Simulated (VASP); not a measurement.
# LaTe: efg calculation

System: LaTe (Fm-3m, 2 atoms in the cell).
Method: Kohn-Sham DFT of a periodic cell, PBE, VASP PAW PBE potentials, recommended, no spin polarisation (VASP 6.6.1).

The structure derives from an entry of the Crystallography Open Database. It belongs to a series of runs on one base structure; here: volume scaled by 1.06, crystal datasets.

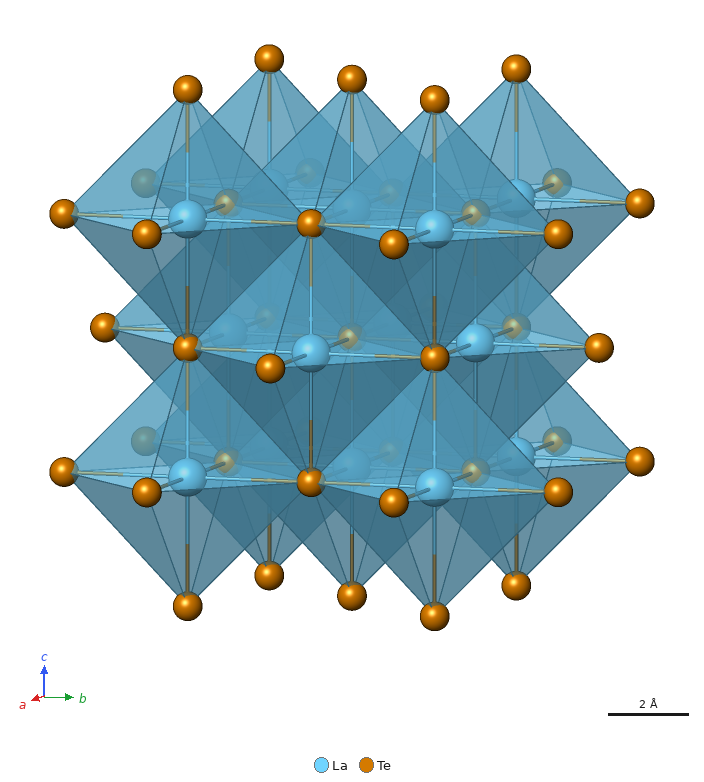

Fig. 1: The structure (polyhedral view of the cell 4 times as large as that of the calculation, set on its symmetry axes, seen slightly off an axis; polyhedra are completed across the faces of the cell). An atom can appear more than once, as a periodic image.

### INCAR
```
SYSTEM = LaTe
PREC     = Accurate       ! precision mode
ENCUT    = 520            ! plane-wave cutoff, eV
EDIFF    = 1E-8           ! SCF threshold, eV
ISMEAR   = -1             ! smearing method
SIGMA    = 0.08           ! smearing width, eV
LREAL    = .FALSE.        ! projectors in reciprocal space
LASPH    = .TRUE.         ! aspherical terms in the spheres
NELM     = 100            ! most SCF steps
ALGO     = Normal         ! electronic algorithm
ISIF     = 2              ! what is computed and relaxed
LWAVE    = .FALSE.        ! write WAVECAR
LCHARG   = .FALSE.        ! write CHGCAR
GGA      = PE             ! functional
LEFG     = .TRUE.       
NBANDS   = 16             ! bands
```

### KPOINTS
```
regular mesh
0
G
  10 10 10
  0 0 0
```

### POSCAR
```
LaTe
1.0
    0.0000000000      3.2739767728      3.2739767728
    3.2739767728      0.0000000000      3.2739767728
    3.2739767728      3.2739767728      0.0000000000
La Te
1 1
Direct
    0.0000000000      0.0000000000      0.0000000000
    0.5000000000      0.5000000000      0.5000000000
```

Hardware: 1 thread of AMD EPYC (Zen 5), 128 GiB of memory available, shared host.

Command:
```bash
cat potpaw_PBE.64/La/POTCAR potpaw_PBE.64/Te/POTCAR > POTCAR
mpirun -np 1 vasp_std > vasp.out
```

### OSZICAR
```
N       E                     dE             d eps       ncg     rms          rms(c)
DAV:   1     0.136415153520E+03    0.13642E+03   -0.57209E+03  1520   0.123E+03
DAV:   2     0.394641704987E+01   -0.13247E+03   -0.11975E+03  1960   0.186E+02
DAV:   3    -0.103381938830E+02   -0.14285E+02   -0.13973E+02  2064   0.967E+01
DAV:   4    -0.112058332450E+02   -0.86764E+00   -0.86042E+00  2736   0.187E+01
DAV:   5    -0.112411294445E+02   -0.35296E-01   -0.35260E-01  1872   0.281E+00    0.342E+00
DAV:   6    -0.112048751066E+02    0.36254E-01   -0.17351E-01  2736   0.357E+00    0.229E+00
DAV:   7    -0.112117439171E+02   -0.68688E-02   -0.57459E-02  1984   0.148E+00    0.984E-01
DAV:   8    -0.112188128726E+02   -0.70690E-02   -0.21664E-02  2760   0.103E+00    0.208E-01
DAV:   9    -0.112186152839E+02    0.19759E-03   -0.22781E-03  2056   0.287E-01    0.795E-02
DAV:  10    -0.112186183755E+02   -0.30915E-05   -0.23761E-04  2288   0.154E-01    0.385E-02
DAV:  11    -0.112186189454E+02   -0.56996E-06   -0.25604E-05  2392   0.526E-02    0.641E-03
DAV:  12    -0.112186184959E+02    0.44957E-06   -0.57916E-06  2680   0.205E-02    0.226E-03
DAV:  13    -0.112186182538E+02    0.24204E-06   -0.27809E-07  2040   0.382E-03    0.854E-04
DAV:  14    -0.112186182430E+02    0.10869E-07   -0.48231E-08  2304   0.147E-03    0.190E-04
DAV:  15    -0.112186182712E+02   -0.28205E-07   -0.35152E-09  1672   0.561E-04    0.145E-04
DAV:  16    -0.112186182739E+02   -0.26748E-08   -0.14059E-09  1104   0.513E-04
   1 F= -.11218618E+02 E0= -.11201638E+02  d E =-.339598E-01
```

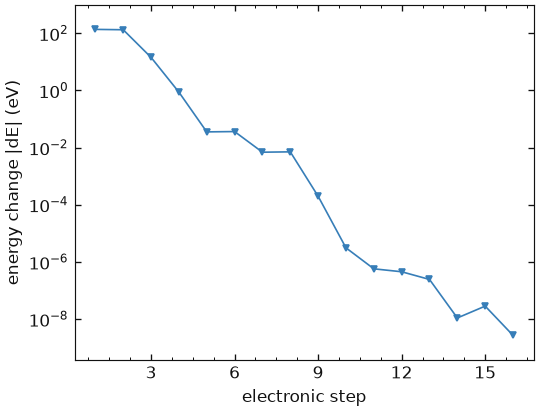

Fig. 2: Convergence of the self-consistent field: energy change |dE| against the electronic step. It takes 16 electronic steps.

### Parts of OUTCAR
```
SYSTEM = LaTe
   PREC = Accurate
   ENCUT = 520
   EDIFF = 1E-8
   ISMEAR = -1
   LREAL = .FALSE.
   LASPH = .TRUE.
   NELM = 100
   ISIF = 2
   GGA = PE

 ion  position               nearest neighbor table
   1  0.000  0.000  0.000-   2 3.27   2 3.27   2 3.27   2 3.27   2 3.27   2 3.27
   2  0.500  0.500  0.500-   1 3.27   1 3.27   1 3.27   1 3.27   1 3.27   1 3.27

  LATTYP: Found a face centered cubic cell.
 ALAT       =     6.5479535456

  Lattice vectors:

 A1 = (   0.0000000000,   3.2739767728,   3.2739767728)
 A2 = (   3.2739767728,   0.0000000000,   3.2739767728)
 A3 = (   3.2739767728,   3.2739767728,   0.0000000000)

Analysis of symmetry for initial positions (statically):
=====================================================================
 Subroutine PRICEL returns:
 Original cell was already a primitive cell.

 Routine SETGRP: Setting up the symmetry group for a
 face centered cubic supercell.

 Subroutine GETGRP returns: Found 48 space group operations
 (whereof 48 operations were pure point group operations)
 out of a pool of 48 trial point group operations.

The static configuration has the point symmetry O_h .

Analysis of symmetry for dynamics (positions and initial velocities):
=====================================================================
 Subroutine PRICEL returns:
 Original cell was already a primitive cell.

 Routine SETGRP: Setting up the symmetry group for a
 face centered cubic supercell.

 Subroutine GETGRP returns: Found 48 space group operations
 (whereof 48 operations were pure point group operations)
 out of a pool of 48 trial point group operations.

The dynamic configuration has the point symmetry O_h .

 Subroutine INISYM returns: Found 48 space group operations
 (whereof 48 operations are pure point group operations),
 and found     1 'primitive' translations

----------------------------------------------------------------------------------------

                                     Primitive cell

  volume of cell :      70.1870

  direct lattice vectors                    reciprocal lattice vectors
     0.000000000  3.273976773  3.273976773    -0.152719471  0.152719471  0.152719471
     3.273976773  0.000000000  3.273976773     0.152719471 -0.152719471  0.152719471
     3.273976773  3.273976773  0.000000000     0.152719471  0.152719471 -0.152719471

  length of vectors
     4.630102355  4.630102355  4.630102355     0.264517883  0.264517883  0.264517883

  position of ions in fractional coordinates (direct lattice)
     0.000000000  0.000000000  0.000000000
     0.500000000  0.500000000  0.500000000

  ion indices of the primitive-cell ions
   primitive index   ion index
                 1           1
                 2           2

----------------------------------------------------------------------------------------

 KPOINTS: regular mesh

Automatic generation of k-mesh.
 Grid dimensions read from file:
 generate k-points for:   10   10   10

 Generating k-lattice:

  Cartesian coordinates                     Fractional coordinates (reciprocal lattice)
    -0.015271947  0.015271947  0.015271947     0.100000000  0.000000000  0.000000000
     0.015271947 -0.015271947  0.015271947     0.000000000  0.100000000  0.000000000
     0.015271947  0.015271947 -0.015271947     0.000000000  0.000000000  0.100000000

  Length of vectors
     0.026451788  0.026451788  0.026451788

  Shift w.r.t. Gamma in fractional coordinates (k-lattice)
     0.000000000  0.000000000  0.000000000

 Subroutine IBZKPT returns following result:
 ===========================================

 Found     47 irreducible k-points:

 Following reciprocal coordinates:
            Coordinates               Weight
  0.000000  0.000000  0.000000      1.000000
  0.100000  0.000000  0.000000      8.000000
  0.200000  0.000000  0.000000      8.000000
  0.300000  0.000000  0.000000      8.000000
  0.400000  0.000000  0.000000      8.000000
  0.500000  0.000000  0.000000      4.000000
  0.100000  0.100000  0.000000      6.000000
  0.200000  0.100000  0.000000     24.000000
  0.300000  0.100000  0.000000     24.000000
  0.400000  0.100000  0.000000     24.000000
  0.500000  0.100000  0.000000     24.000000
 -0.400000  0.100000  0.000000     24.000000
 -0.300000  0.100000  0.000000     24.000000
 -0.200000  0.100000  0.000000     24.000000
 -0.100000  0.100000  0.000000     12.000000
  0.200000  0.200000  0.000000      6.000000
  0.300000  0.200000  0.000000     24.000000
  0.400000  0.200000  0.000000     24.000000
  0.500000  0.200000  0.000000     24.000000
 -0.400000  0.200000  0.000000     24.000000
 -0.300000  0.200000  0.000000     24.000000
 -0.200000  0.200000  0.000000     12.000000
  0.300000  0.300000  0.000000      6.000000
  0.400000  0.300000  0.000000     24.000000
 [... further k-points ...]
   k-points           NKPTS =     47   k-points in BZ     NKDIM =     47   number of bands    NBANDS=     16
   number of dos      NEDOS =    301   number of ions     NIONS =      2
   total plane-waves  NPLWV =  46656
   dimension x,y,z NGX =    36 NGY =   36 NGZ =   36
   dimension x,y,z NGXF=    72 NGYF=   72 NGZF=   72
   ions per type =               1   1
   NGX,Y,Z   is equivalent  to a cutoff of  12.93, 12.93, 12.93 a.u.
   NGXF,Y,Z  is equivalent  to a cutoff of  25.85, 25.85, 25.85 a.u.
 SYSTEM =  LaTe
   PREC   = accura    normal or accurate (medium, high low for compatibility)
   ISTART =      0    job   : 0-new  1-cont  2-samecut
   ICHARG =      2    charge: 1-file 2-atom 10-const
   ISPIN  =      1    spin polarized calculation?
   LNONCOLLINEAR =      F non collinear calculations
   LSORBIT =      F    spin-orbit coupling
   LASPH  =      T    aspherical Exc in radial PAW
   ENCUT  =  520.0 eV  38.22 Ry    6.18 a.u.   8.61  8.61  8.61*2*pi/ulx,y,z
   NELM   =    100;   NELMIN=  2; NELMDL= -5     # of ELM steps
   EDIFF  = 0.1E-07   stopping-criterion for ELM
   LREAL  =      F    real-space projection
   EDIFFG = 0.1E-06   stopping-criterion for IOM
   NSW    =      0    number of steps for IOM
   IBRION =     -1    ionic relax: 0-MD 1-quasi-New 2-CG
   NFREE  =      0    steps in history (QN), initial steepest desc. (CG)
   ISIF   =      2    stress and relaxation
   ISYM   =      2    0-nonsym 1-usesym 2-fastsym
   POTIM  = 0.5000    time-step for ionic-motion
   TEBEG  =    0.0;   TEEND  =   0.0 temperature during run
   PSTRESS=    0.0 pullay stress
   NELECT =      17.0000    total number of electrons
   NUPDOWN=      -1.0000    fix difference up-down
   EMIN   =  10.00;   EMAX   =-10.00  energy-range for DOS
   EFERMI =   0.00;   METHOD = LEGACY
   ISMEAR =    -1;   SIGMA  =   0.08  broadening in eV -4-tet -1-fermi 0-gaus
   EFERMI_NEDOS =   21; number of points for ismear=-14 and -15
   IALGO  =     38    algorithm
   IMIX   =      4    mixing-type and parameters
     AMIX     =   0.40;   BMIX     =  1.00
     AMIX_MAG =   1.60;   BMIX_MAG =  1.00
  volume/ion in A,a.u.               =      35.09       236.82
  Fermi-wavevector in a.u.,A,eV,Ry     =   1.020482  1.928432 14.168896  1.041384
  Thomas-Fermi vector in A             =   2.154054
   LORBIT       =      0    0 simple, 1 ext, 2 COOP (PROOUT), +10 PAW based schemes
   GGA     = PE    functional components
   LHFCALC =     F    Hartree Fock is set to
   AEXX    =    0.0000 exact exchange contribution
   IVDW    =     0    specifies the selected vdW correction
   LEPSILON=     F    determine dielectric tensor
   LRPA    =     F    only Hartree local field effects (RPA)
 non-spin polarized calculation
  energy-cutoff  :      520.00
  volume of cell :       70.19
 maximum number of plane-waves:      1917
   NGX = 17   NGY = 17   NGZ = 17

 number of electron      17.0000001 magnetization

 Free energy of the ion-electron system (eV)
  ---------------------------------------------------
  ext. energy  EPLUGINS =         0.00000000
  ---------------------------------------------------
  free energy    TOTEN  =       -11.21861827 eV

  energy without entropy =      -11.18465845  energy(sigma->0) =      -11.20163836

 E-fermi :   7.8908     XC(G=0):  -9.3265     alpha+bet :-13.2000

 val. band max:        7.8836419239   @ k =   0.0000   0.0000   0.0000
 cond. band min:       7.8974986572   @ k =  -0.1000   0.1000   0.0000
 fundamental gap:      0.0138567333
 Fermi energy:         7.8908295758

 k-point     1 :       0.0000    0.0000    0.0000
  band No.  band energies     occupation
      1     -25.7519      2.00000
      2      -9.4029      2.00000
      3      -9.4029      2.00000
      4      -9.4029      2.00000
      5      -4.3391      2.00000
      6       5.5347      2.00000
      7       5.5347      2.00000
      8       5.5347      2.00000
      9       7.8836      1.04489
     10       7.8836      1.04489
     11       7.8836      1.04489
     12       8.4767      0.00132
     13       8.4767      0.00132
     14       8.8287      0.00002
     15       9.2024      0.00000
     16       9.2115      0.00000

 k-point     2 :       0.1000    0.0000    0.0000
  band No.  band energies     occupation
      1     -25.7502      2.00000
      2      -9.4425      2.00000
      3      -9.4041      2.00000
      4      -9.4041      2.00000
      5      -4.2534      2.00000
      6       5.1079      2.00000
      7       5.3091      2.00000
      8       5.3091      2.00000
      9       7.9001      0.94190
     10       7.9994      0.40949
     11       7.9994      0.40949
     12       8.6885      0.00009
     13       8.6885      0.00009
     14       8.9164      0.00001
     15       9.2126      0.00000
     16       9.2271      0.00000

 k-point     3 :       0.2000    0.0000    0.0000
  band No.  band energies     occupation
      1     -25.7460      2.00000
      2      -9.5422      2.00000
      3      -9.4073      2.00000
      4      -9.4073      2.00000
      5      -4.0275      2.00000
      6       4.2798      2.00000
      7       4.8581      2.00000
      8       4.8581      2.00000
      9       7.9533      0.62843
     10       8.2883      0.01382
     11       8.2883      0.01382
     12       8.9564      0.00000
     13       8.9564      0.00000
     14       9.0542      0.00000
     15       9.2156      0.00000
     16       9.2842      0.00000

 k-point     4 :       0.3000    0.0000    0.0000
  band No.  band energies     occupation
      1     -25.7409      2.00000
      2      -9.6579      2.00000
      3      -9.4112      2.00000
      4      -9.4112      2.00000
      5      -3.7415      2.00000
      6       3.4988      2.00000
      7       4.4412      2.00000
      8       4.4412      2.00000
      9       8.1405      0.08451
     10       8.6366      0.00018
     11       8.6366      0.00018
     12       9.0560      0.00000
     13       9.0560      0.00000
     14       9.1365      0.00000
     15       9.2192      0.00000
     16       9.4313      0.00000

 k-point     5 :       0.4000    0.0000    0.0000
  band No.  band energies     occupation
      1     -25.7366      2.00000
      2      -9.7464      2.00000
      3      -9.4144      2.00000
      4      -9.4144      2.00000
      5      -3.5008      2.00000
      6       2.9562      2.00000
      7       4.1656      2.00000
      8       4.1656      2.00000
      9       8.4340      0.00225
     10       8.8549      0.00001
     11       8.8549      0.00001
     12       9.0900      0.00000
     13       9.0900      0.00000
     14       9.1723      0.00000
     15       9.2221      0.00000
     16       9.7280      0.00000

 [... the levels of 18 k-points are left out ...]

 k-point    24 :       0.4000    0.3000    0.0000
  band No.  band energies     occupation
      1     -25.7338      2.00000
      2      -9.6233      2.00000
      3      -9.4810      2.00000
      4      -9.4724      2.00000
      5      -3.8804      2.00000
      6       3.6860      2.00000
      7       4.8442      2.00000
      8       4.9715      2.00000
      9       6.8407      2.00000
     10       8.9433      0.00000
     11       8.9662      0.00000
     12       9.0193      0.00000
     13       9.0194      0.00000
     14       9.1593      0.00000
     15       9.2381      0.00000
     16       9.3834      0.00000

 [... further k-points ...]

------------------------ aborting loop because EDIFF is reached ----------------------------------------

  FORCE on cell =-STRESS in cart. coord.  units (eV):
  Direction    XX          YY          ZZ          XY          YZ          ZX
  --------------------------------------------------------------------------------------
  -------------------------------------------------------------------------------------
  Total       -0.6420518     -0.6420518     -0.6420518      0.0000000      0.0000000      0.0000000
  in kB      -14.6562840    -14.6562840    -14.6562840      0.0000000      0.0000000      0.0000000
  external PRESSURE =     -14.6562840 kB  Pullay stress =       0.0000000 kB

 VOLUME and BASIS-vectors are now :
 -----------------------------------------------------------------------------
  energy-cutoff  :      520.00
  volume of cell :       70.19
      direct lattice vectors                 reciprocal lattice vectors
     0.000000000  3.273976773  3.273976773    -0.152719471  0.152719471  0.152719471
     3.273976773  0.000000000  3.273976773     0.152719471 -0.152719471  0.152719471
     3.273976773  3.273976773  0.000000000     0.152719471  0.152719471 -0.152719471

 POSITION                                       TOTAL-FORCE (eV/Angst)
 -----------------------------------------------------------------------------------
      0.00000      0.00000      0.00000         0.000000     -0.000000      0.000000
      3.27398      3.27398      3.27398        -0.000000      0.000000     -0.000000
 -----------------------------------------------------------------------------------
    total drift:                                0.000000      0.000000      0.000000

  FREE ENERGIE OF THE ION-ELECTRON SYSTEM (eV)
  ---------------------------------------------------
  free  energy   TOTEN  =       -11.2186182739 eV

  energy  without entropy=      -11.1846584522  energy(sigma->0) =      -11.20163836

 Electric field gradients (V/A^2)
---------------------------------------------------------------------
 ion       V_xx      V_yy      V_zz      V_xy      V_xz      V_yz
---------------------------------------------------------------------
   1       0.000    -0.000    -0.000     0.000     0.000     0.000
   2       0.000    -0.000     0.000    -0.000    -0.000    -0.000
---------------------------------------------------------------------

 Electric field gradients after diagonalization (V/A^2)
 (convention: |V_zz| > |V_xx| > |V_yy|)
----------------------------------------------------------------------
 ion       V_xx      V_yy      V_zz     asymmetry (V_yy - V_xx)/ V_zz
----------------------------------------------------------------------
   1      -0.000    -0.000     0.001       0.000
   2       0.000     0.000    -0.000       0.000
----------------------------------------------------------------------

           NMR quadrupolar parameters

 Cq : quadrupolar parameter    Cq=e*Q*V_zz/h
 eta: asymmetry parameters     (V_yy - V_xx)/ V_zz
 Q  : nuclear electric quadrupole moment in mb (millibarn)
----------------------------------------------------------------------
 ion       Cq(MHz)       eta       Q (mb)
----------------------------------------------------------------------
   1       0.000       0.000       1.000
   2      -0.000       0.000       1.000
----------------------------------------------------------------------
```

### CONTCAR
```
LaTe
   1.00000000000000
     0.0000000000000000    3.2739767728000002    3.2739767728000002
     3.2739767728000002    0.0000000000000000    3.2739767728000002
     3.2739767728000002    3.2739767728000002    0.0000000000000000
  La              Te
     1     1
Direct
     0.0000000000000000    0.0000000000000000    0.0000000000000000
     0.5000000000000000    0.5000000000000000    0.5000000000000000

  0.00000000E+00  0.00000000E+00  0.00000000E+00
  0.00000000E+00  0.00000000E+00  0.00000000E+00
```

### Summary

- outcome: converged
- space group (tolerance 0.01 Å): Fm-3m (225)
- electrons treated: 17
- free energy: −11.2186 eV
- gap on the k-point mesh: none (metallic)
- pressure: −1.47 GPa
- largest force (length of the vector): under 0.001 eV/Å
- wall time: 40 s
- peak memory: 0.22 GiB
